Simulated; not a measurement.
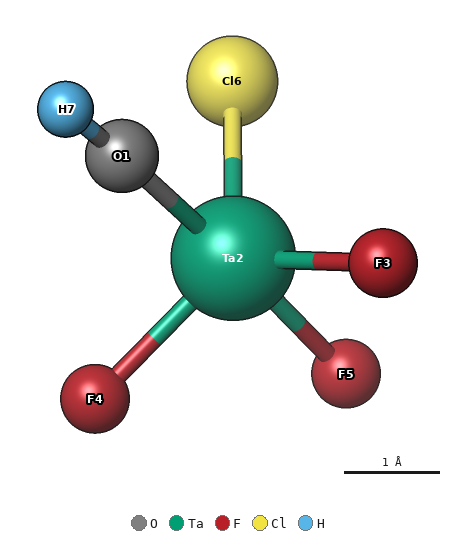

**Figure 1.** The structure as given in the input (ball-and-stick view, seen at a tilt; atoms are numbered from 1 in the order of the input). Sticks mark near contacts. Bond lengths as drawn: Cl–Ta 2.56 Å, F–Ta 2.08 to 2.11 Å, H–O 1.07 Å and O–Ta 2.09 Å.

## Single-point calculation of TaHClOF$_{3}$

System: TaHClOF$_{3}$, SMILES [OH][Ta]([F])([F])([F])[Cl].
Method: RKS wB97M-V/def2-TZVP.

Some settings of this run were made unusual or wrong on purpose. The geometry was changed on purpose from one at this level: PBE0-D4/def2-TZVP.

The program's output
```
Functional definition: wB97M-V
  name "wB97M-V"
  cite "Mardirossian & Head-Gordon, J. Chem. Phys. 144, 214110 (2016) doi:10.1063/1.4952647"
  cite "Becke, J. Chem. Phys. 107, 8554 (1997) doi:10.1063/1.475007"
  cite "Vydrov & Van Voorhis, J. Chem. Phys. 133, 244103 (2010) doi:10.1063/1.3521275"
  # Of w^i u^j: cxij and so on, Table III.
  parameter omega = 0.3/bohr
  parameter cx = 0.15
  parameter cx01 = 1.007
  parameter cx10 = 0.259
  parameter css00 = 0.443
  parameter css04 = -1.437
  parameter css10 = -4.535
  parameter css20 = -3.390
  parameter css43 = 4.278
  parameter cos00 = 1.000
  parameter cos10 = 1.358
  parameter cos20 = 2.924
  parameter cos21 = -8.812
  parameter cos60 = -1.390
  parameter cos61 = 9.142
  parameter b = 6.0
  parameter c = 0.01
  gx(w, u) = 1 - cx + cx01*u + cx10*w
  gss(w, u) = css00 + css04*u^4 + css10*w + css20*w^2 + css43*w^4*u^3
  gos(w, u) = cos00 + cos10*w + (cos20 + cos21*u)*w^2 + (cos60 + cos61*u)*w^6
  exchange = spin_sum(e_x_unif_sr(omega)*gx(b97_w, b97_u_x)) + cx*exact_x_sr(omega) + exact_x_lr(omega)
  correlation = spin_sum(e_c_pw_mod_same_spin*gss(b97_w, b97_u_same))
      + integral(e_c_pw_mod_opposite_spin*gos(b97_w_opposite, b97_u_opposite)) + vv10(b, c)
1272 factors; their error is unknown
247 factors; integrals over basis functions are off by at most 3.7e-5 eV
mean field evaluation 1: about -24277.6508 eV, gradient 8.9e1 eV
mean field evaluation 2: about -24159.6442 eV, gradient 2.8e2 eV
mean field evaluation 4: about -24292.8887 eV, gradient 1.8e1 eV
mean field evaluation 8: about -24293.4044 eV, gradient 9.3e-2 eV
mean field evaluation 16: about -24355.6463 eV, gradient 8.5e1 eV
mean field evaluation 32: about -24370.0257 eV, gradient 8.9e-1 eV
mean field -24368.48345223 eV, -895.5252493180 hartree, gradient 2.5e-5 eV, S^2 0.000000; 2 other end points of the search recorded, 0 dependent functions left out
reference -24368.48353887 eV, -895.5252525022 hartree; 33, 33 occupied and 174, 174 virtual orbitals, 1272 factors
Total energy: -24368.48353887 eV, -895.5252525022 hartree
```

This output came from the following input.

Input file
```yaml
crystal:
  periodic: [false, false, false]
  atoms:
    - {symbol: O, position_ang: [0.080624, -1.479904, 0.797401]}
    - {symbol: Ta, position_ang: [0.002940, 0.322733, -0.258504]}
    - {symbol: F, position_ang: [1.978087, 0.086137, -0.867432]}
    - {symbol: F, position_ang: [-1.628712, -0.355546, -1.356493]}
    - {symbol: F, position_ang: [-0.044275, 2.048998, -1.469246]}
    - {symbol: Cl, position_ang: [-0.453647, 1.736430, 1.831439]}
    - {symbol: H, position_ang: [0.133751, -2.435121, 1.271540]}
basis:
  gaussian: {orbitals: def2-TZVP, final_grid: {core_spheres: 1, valence_spheres: 1, degree: 3}}
hamiltonian: {xc: {name: wB97M-V}}
```

Command:
```bash
dft run in.yaml --threads 4 --pin off --events-out ev --progress --plain --max-ram 10444MiB
```

What the run reported

| quantity | value |
| --- | --- |
| outcome | converged |
| total energy | −24368.4835 eV |
| SCF solution under orbital rotations | stable |
| hardware | 4 threads of AMD EPYC, 23 GiB of memory available, shared host |
| wall time | 27 s (CPU time 1.7 min) |
| peak memory | 0.77 GiB |

Diagnosis

This input holds a deliberate fault: grid. The run converged all the same; its numbers are those of the faulty input and shouldn't be used.
